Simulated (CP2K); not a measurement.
# C6H6 (fulvene) at B3LYP/6-31G(d) (spherical functions)

Wanted: the energy of C6H6 (fulvene). 

The results are computed with CP2K 2026.2.

2 further runs of the same task are left out: 1 that didn't finish, 1 set aside as unsound or not needed.

**The experiment to reproduce.**

From NIST CCCBDB, for the gas: dipole moment 0.42 D.

The results are compared with them further down.

### 1 The structure to begin with

The species is C6H6 (12 atoms), meant as a singlet with charge 0. SMILES: `C=C1C=CC=C1`. The coordinates come from a PBE0-D4/def2-TZVP relaxation.

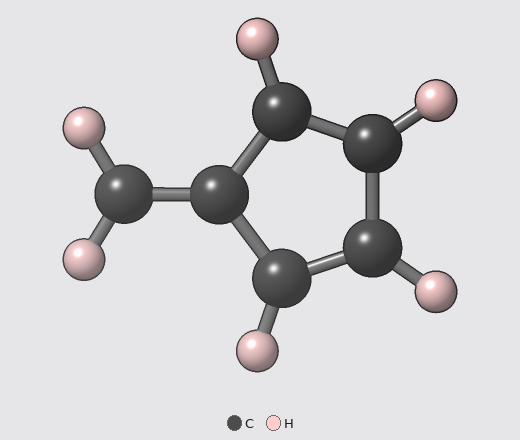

The structure, seen from a chosen angle (carbon dark grey, hydrogen pink).

### 2 The energy at B3LYP/6-31G(d) (spherical functions)

Input file molecule.xyz:

```xyz
12

C     -0.818100    -1.597600     0.906600
C     -0.269900    -0.537800     0.305500
C      0.652900     0.430400     0.902600
C      0.964800     1.337500    -0.041700
C      0.261500     0.997400    -1.282700
C     -0.471600    -0.113400    -1.081700
H     -1.493400    -2.259800     0.376500
H     -0.605400    -1.830200     1.944100
H      1.002400     0.394600     1.924400
H      1.624900     2.186300     0.076600
H      0.333200     1.561600    -2.202900
H     -1.104400    -0.624200    -1.793300
```

Input file run.inp:

```
&GLOBAL
   PROJECT run
   RUN_TYPE ENERGY
   PRINT_LEVEL MEDIUM
&END GLOBAL

&FORCE_EVAL
   METHOD Quickstep
   &DFT
      BASIS_SET_FILE_NAME ./6_31gs.basis
      POTENTIAL_FILE_NAME POTENTIAL
      &QS
         METHOD GAPW
         EPS_DEFAULT 1.0E-10
      &END QS
      &MGRID
         CUTOFF 280
         REL_CUTOFF 50
         NGRIDS 4
      &END MGRID
      &POISSON
         PERIODIC NONE
         POISSON_SOLVER MULTIPOLE
      &END POISSON
      &SCF
         SCF_GUESS ATOMIC
         EPS_SCF 1.0E-07
         MAX_SCF 80
         ADDED_MOS 5
         &DIAGONALIZATION
            ALGORITHM STANDARD
         &END DIAGONALIZATION
         &MIXING
            METHOD DIRECT_P_MIXING
            ALPHA 0.4
         &END MIXING
      &END SCF
      &XC
         &XC_FUNCTIONAL
            &HYB_GGA_XC_B3LYP
            &END HYB_GGA_XC_B3LYP
         &END XC_FUNCTIONAL
         &HF
            FRACTION 0.2
            &SCREENING
               EPS_SCHWARZ 1.0E-10
            &END SCREENING
            &MEMORY
               MAX_MEMORY 1050
            &END MEMORY
         &END HF
      &END XC
      &PRINT
         &MOMENTS
            PERIODIC F
            REFERENCE COM
            MAX_MOMENT 1
         &END MOMENTS
         &MO ON
            ENERGIES T
            OCCUPATION_NUMBERS T
            NDIGITS 6
            &EACH
               QS_SCF 0
            &END EACH
            ADD_LAST NUMERIC
         &END MO
         &LOWDIN ON
         &END LOWDIN
         &HIRSHFELD OFF
         &END HIRSHFELD
      &END PRINT
   &END DFT
   &SUBSYS
      &CELL
         ABC 10.1 11.4 11.1
         PERIODIC NONE
      &END CELL
      &TOPOLOGY
         COORD_FILE_NAME molecule.xyz
         COORD_FILE_FORMAT XYZ
         &CENTER_COORDINATES
         &END CENTER_COORDINATES
      &END TOPOLOGY
      &KIND C
         BASIS_SET 6-31Gs
         POTENTIAL ALL
         LEBEDEV_GRID 194
         RADIAL_GRID 100
      &END KIND
      &KIND H
         BASIS_SET 6-31Gs
         POTENTIAL ALL
         LEBEDEV_GRID 194
         RADIAL_GRID 100
      &END KIND
   &END SUBSYS
&END FORCE_EVAL
```

Run with:

```console
$ OMP_NUM_THREADS=1 cp2k.psmp run.inp > run.out
```

Log:

```text
CP2K| version string:                                       CP2K version 2026.2
[...]
 GLOBAL| Method name                                                        CP2K
[...]
 GLOBAL| Run type                                                         ENERGY
[...]
 DFT| Spin restricted Kohn-Sham (RKS) calculation                            RKS
 DFT| Multiplicity                                                             1
[...]
 DFT| Charge                                                                   0
[...]
 FUNCTIONAL| HYB_GGA_XC_B3LYP:
[...]
 QS| Method:                                                                GAPW
[...]
 QS| Density cutoff [a.u.]:                                                140.0
[...]
 QS| Relative density cutoff [a.u.]:                                        25.0
[...]
                             - Atoms:                                         12
[...]
                             - Spherical basis functions:                     96
[...]
 Number of electrons:                                                         42
[...]
     1 P_Mix/Diag. 0.40E+00    5.2     0.52407464      -233.6245017922 -2.34E+02
[...]
    15 DIIS/Diag.  0.11E-06    1.9     0.00000006      -232.1847889266 -6.71E-12
  *** SCF run converged in    15 steps ***
[...]
  Overlap energy of the core charge distribution:               0.00001876272371
  Self energy of the core charge distribution:               -183.13932346752364
  Core Hamiltonian energy:                                    -40.78622188650066
  Hartree energy:                                              74.50640130099212
  Exchange-correlation energy:                                -11.07416371163198
  Hartree-Fock Exchange energy:                                -6.64983514920699
[...]
                     Mulliken Population Analysis
 #  Atom  Element  Kind  Atomic population                           Net charge
       1     C        1          6.402247                             -0.402247
       2     C        1          5.810556                              0.189444
       3     C        1          6.156002                             -0.156002
       4     C        1          6.143284                             -0.143284
       5     C        1          6.143371                             -0.143371
       6     C        1          6.155840                             -0.155840
       7     H        2          0.845556                              0.154444
       8     H        2          0.846230                              0.153770
       9     H        2          0.875442                              0.124558
      10     H        2          0.872890                              0.127110
      11     H        2          0.873422                              0.126578
      12     H        2          0.875160                              0.124840
[...]
  Dipole moment [Debye]
    X= -0.2347781E+00 Y= -0.4504620E+00 Z=  0.2543642E+00  Total=      0.5681003
 ENERGY| Total FORCE_EVAL ( QS ) energy [hartree]           -232.184788926574441
[...]
```

It took 33 s on 1 thread of Arm Neoverse V1, shared host; peak memory 0.76 GiB.

### 3 Outcome

At B3LYP/6-31G* (spherical functions):

| quantity | value |
| --- | --- |
| total energy | -232.18479 Eh |
| dipole moment | 0.57 D |
| HOMO energy | -5.80 eV |
| LUMO energy | -1.65 eV |
| HOMO–LUMO gap | 4.15 eV |

Experiment gives 0.42 D for the dipole moment (NIST CCCBDB), so the computed value is 0.15 D (35 %) too high.
